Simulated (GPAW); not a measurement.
Cu3N (Pm-3m), treated twice.

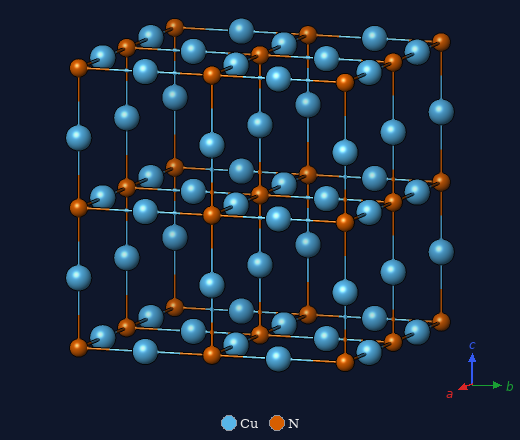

The structure (copper blue, nitrogen orange). 2×2×2 cells are drawn. Some periodic images of atoms are drawn too.

The database entry behind the starting cell differs from later determinations by our own check (0.1 to 0.3 % short, probably kX units), so it need not match the best structure at ambient conditions.

```
Cu N
1.0
     3.80700    0.00000    0.00000
     0.00000    3.80700    0.00000
     0.00000    0.00000    3.80700
Cu N
3 1
Direct
  0.50000 0.00000 0.00000
  0.00000 0.50000 0.00000
  0.00000 0.00000 0.50000
  0.00000 0.00000 0.00000
```

The cell and positions come from the Crystallography Open Database and are kept as given unless a step says otherwise.

The first (GPAW, G0W0 on PBE, PAW, 4×4×4 mesh, 381 bands, screening to 210 eV, Godby-Needs plasmon pole) moved the gap on the mesh from 0.17 eV to 0.10 eV.

What gap does the second give (GPAW, one-shot PBE0 on PBE, PAW, 4×4×4 mesh, static)?

2.01 eV, that is +1.92 eV from the first. A hybrid holds a fixed share of exchange, and no screening is computed.

The 4×4×4 mesh is coarse for this cell, which bears on the long-range parts of exchange and screening.

Wall times in the study that this comes from, which may hold more runs than are used here (GPAW, Cu3N, 4 atoms, cutoff 600 eV), all on 4 MPI ranks of Intel Xeon Platinum 8559C (Emerald Rapids), shared host:

| run | level | k-mesh | bands | screening cutoff | frequencies | wall time |
| --- | --- | --- | --- | --- | --- | --- |
| SCF | PBE | 6×6×6 | – | – | – | 7.7 s |
| states at fixed density | PBE | 4×4×4 | 830 | – | – | 18 s |
| G0W0 | PBE | 4×4×4 | 381 | 210 eV | plasmon pole | 8.5 min |
| hybrid levels | PBE0 on PBE | 4×4×4 | – | – | – | 5.5 s |

Each time is that of one step. Some steps read the files of earlier runs, which need not all be listed here.

[Paths, hosts, dates, memory and timing lines, banners, echoed tables and standing remarks are left out of the program output.]

[Logs are printed without paths, hosts, clocks, repeated set-up lines and the standing remarks that a program may print on its own settings, such as how far it seeks lower states.]

[Runs of the session that timed out or met a known fault of the program may be left out.]

[Hosts, paths, dates, database ids (printed as entryN), source tags and the programs' standing remarks are cut or masked in the printed files.]
